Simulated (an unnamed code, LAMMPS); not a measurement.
## Liquid aqueous KCl at 289 K (120 atoms): a reference run and its variants

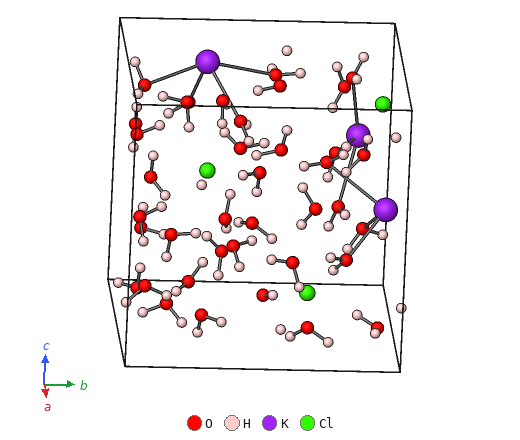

The cell (oxygen red, hydrogen pink, potassium purple, chlorine green). Bonds to atoms that aren't drawn are left out. Some periodic images of atoms are drawn too.

Density of this cell: 1.17 g/cm³. The cell holds 120 atoms: 38 O, 76 H, 3 K and 3 Cl. Its edges and angles: a = 10.881 Å, b = 10.881 Å, c = 10.881 Å, α = 90.0°, β = 90.0°, γ = 90.0°. 38 H2O, 3 K+, 3 Cl- placed at random, at 1.17 g/cm³; overlaps pushed apart, then 10 ps at 389 K with Joung-Cheatham ions (J. Phys. Chem. B 112, 9020 (2008)); SPC/E water (Berendsen, Grigera and Straatsma, J. Phys. Chem. 91, 6269 (1987)). Snapshot after 20 ps at 289 K and fixed volume.

Geometry: as built.

Reference run: Kohn-Sham DFT, PBE, PAW (set soft_2), plane waves (unnamed code), cutoff 420 eV, Γ point, fixed occupations.

- r.m.s. force component: 0.5128 eV/Å
- pressure: -1.604 GPa
- gap (highest filled to lowest empty level): 4.402 eV
- SCF cycles: 8
- time: 7.7 s on 8 threads of Arm Neoverse V2, shared host

Q: Estimate how much each variant changes the results, and its time and memory.
- k-mesh 2×2×2
- cutoff 250 eV
- support functions high
- JTH PAW set (1380 eV)
- accuracy high

Each row is set against the plane-wave reference (Kohn-Sham DFT, PBE, PAW (set soft_2), plane waves; r.m.s. force component 0.513 eV/Å). Energies are set beside the reference only for runs with its functional, potentials and electron count. The program adds a Pulay correction for the finite basis to its stress, so pressure follows the cutoff otherwise than in a code without one. Times are for 8 threads of Arm Neoverse V2, shared host. The reference's time includes ELF and grids, which some other runs skip.

```csv
run,"Δ force, r.m.s. (meV/Å)",share of r.m.s. force (%),Δ energy (meV/atom),Δ pressure (GPa),Δ gap (eV),cycles,time,host memory (GiB)
reference,-,-,-,-,-,8,7.7 s,1.5
k-mesh 2×2×2,1.76,0.344,-0.165,-0.008,-0.0017,8,58 s,12
cutoff 250 eV,142,27.8,661,-1.14,-0.134,9,3.8 s,0.88
support functions high,12.0,2.33,-5.51,-0.0733,7.0e-4,18,3.5 min,8.2
JTH PAW set (1380 eV),26.0,5.06,-,0.137,-5.0e-4,12,45 s,7.8
accuracy high,0.03,0.0059,0,-1.0e-4,0,10,7.8 s,1.6
```

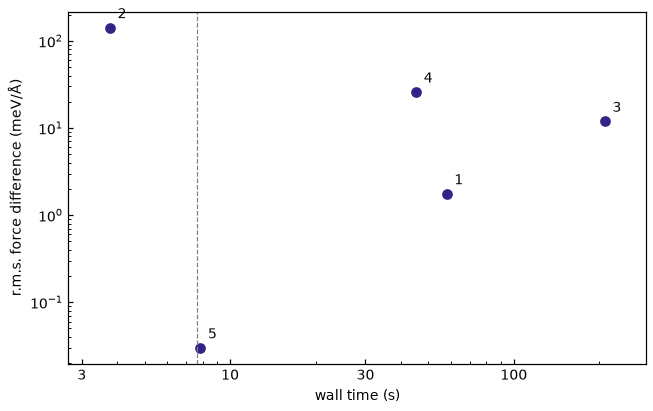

Force difference from the reference against wall time; the dashed line marks the reference's time. Points: 1 k-mesh 2×2×2; 2 cutoff 250 eV; 3 support functions high; 4 JTH PAW set (1380 eV); 5 accuracy high.

The change to JTH PAW set (1380 eV) moves the forces by 26 meV/Å r.m.s. (5.1 %). Among numerical settings the force difference runs from 0.03 meV/Å (accuracy high) to 142 meV/Å (cutoff 250 eV). At 120 atoms the run with support functions high takes roughly 27 times the time of plane waves (whose run also made extra analyses, so the like-for-like ratio is larger), in 18 SCF cycles against 8. In energy the support functions at preset levels lie below plane waves at 420 eV. Their grid holds more waves than that cutoff, so part of the difference is likely the reference's own basis error. 

[Logs are printed without paths, hosts, clocks, repeated set-up lines and the standing remarks that a program may print on its own settings, such as how far it seeks lower states.]

[Hosts, paths, dates, database ids (printed as entryN), source tags and the programs' standing remarks are cut or masked in the printed files.]
